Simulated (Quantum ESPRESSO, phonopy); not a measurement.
## RbCl: optical frequency at Gamma without the LO-TO term against V/V0, fitted and tested on a withheld row

The database entry behind the starting cell differs from later determinations by our own check (about 0.5 % short), so it need not match the best structure at ambient conditions.

System: RbCl, 1 Rb and 1 Cl in the cell, space group Fm-3m. Cell as run: a = 4.735, b = 4.735, c = 4.735 Å, angles 60.0, 60.0, 60.0°, 2 atoms. From the study “Grüneisen parameters and expansion of RbCl (Fm-3m)”.

Method: DFT PBE, scalar-relativistic, plane waves, GBRV ultrasoft pseudopotentials (Quantum ESPRESSO 7.5). Settings shared by all rows: cutoff 40 Ry. The supercell is 7.9 Å across at its narrowest and was not tested against a larger one: only its own wavevectors are exact, and acoustic branches between them, with the entropy at low temperature, can be off.

Computed values, one withheld:

```tsv
V/V0	optical frequency at Gamma without the LO-TO term (cm⁻¹)
0.98	107.26
1	101.85
1.02	?
1.04	91.43
1.06	86.41
1.085	80.28
```

What optical frequency at Gamma without the LO-TO term should the row at V/V0 = 1.02 hold? Fit a suitable law to the other rows.

**Law.** A mode with a constant Grüneisen parameter γ obeys ln ω = const − γ ln V, a straight line in u = ln(V/1.04). In symbols, ln ω = c0 + c1 u, with optical frequency at Gamma without the LO-TO term in cm⁻¹.

**Fit.** Least squares on 5 rows: the means are -0.0074474 for u and 4.5318 for ln ω; the sums about the means are Sxx = 0.00694917 and Sxy = -0.0197057. So c1 = Sxy/Sxx = -2.8357 and c0 = 4.5318 − c1 × (-0.0074474) = 4.5107.

```tsv
V/V0	u	ln ω	computed	fit	computed − fit
0.98	-0.059423	4.6753	107.26	107.685	-0.425
1	-0.039221	4.6235	101.85	101.689	0.161
1.04	0	4.5156	91.43	90.985	0.445
1.06	0.019048	4.4591	86.41	86.201	0.209
1.085	0.042359	4.3855	80.28	80.687	-0.407
```

The slope gives γ = −c1 = 2.84: the frequency falls as the cell expands.

**Prediction.** At V/V0 = 1.02, u = -0.019418, the fit gives ln ω = 4.5658, so the law predicts 96.136 cm⁻¹. The computed value is 96.56 cm⁻¹, 0.424 above the prediction (0.4 % of it). The row lies between fitted rows, so this is an interpolation.

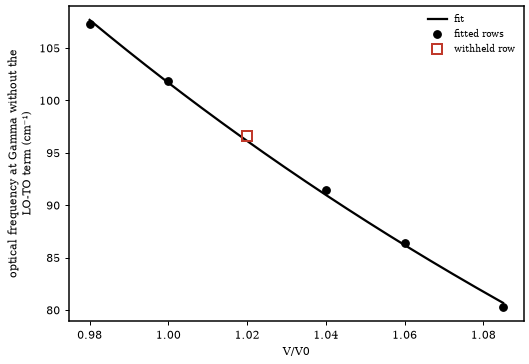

The rows, the fitted law and the withheld row.

Wall times in the study that this comes from, which may hold more runs than are used here (PBE, RbCl, cutoff 40 Ry), on shared hosts:

| program | run | atoms | k-mesh | supercell | hardware | runs | wall time |
| --- | --- | --- | --- | --- | --- | --- | --- |
| Quantum ESPRESSO's pw.x | SCF | 2 | 6×6×6 | – | 4 MPI ranks of Intel Xeon Platinum 8488C (Sapphire Rapids) | 7 | 3.7 to 5 s each |
| Quantum ESPRESSO's pw.x | cell relaxation | 2 | 6×6×6 | – | 4 MPI ranks of Intel Xeon Platinum 8488C (Sapphire Rapids) | 1 | 23 s |
| Quantum ESPRESSO's ph.x | phonons by linear response | 2 | 6×6×6 | – | 4 MPI ranks of Intel Xeon Platinum 8488C (Sapphire Rapids) | 6 | 50 to 66 s each |
| Quantum ESPRESSO's pw.x | SCF | 16 in the unit cell | 2×2×2 | 2×2×2 | 2 MPI ranks of Intel Xeon Platinum 8488C (Sapphire Rapids) | 7 | 1.8 to 2.4 min each |

Each time is that of one step. Some steps read the files of earlier runs, which need not all be listed here.

[Logs are printed without paths, hosts, clocks, repeated set-up lines and the standing remarks that a program may print on its own settings, such as how far it seeks lower states.]

[Hosts, paths, dates, database ids (printed as entryN), source tags and the programs' standing remarks are cut or masked in the printed files.]

[A step with changed settings may run another functional than the one named; its input shows which.]
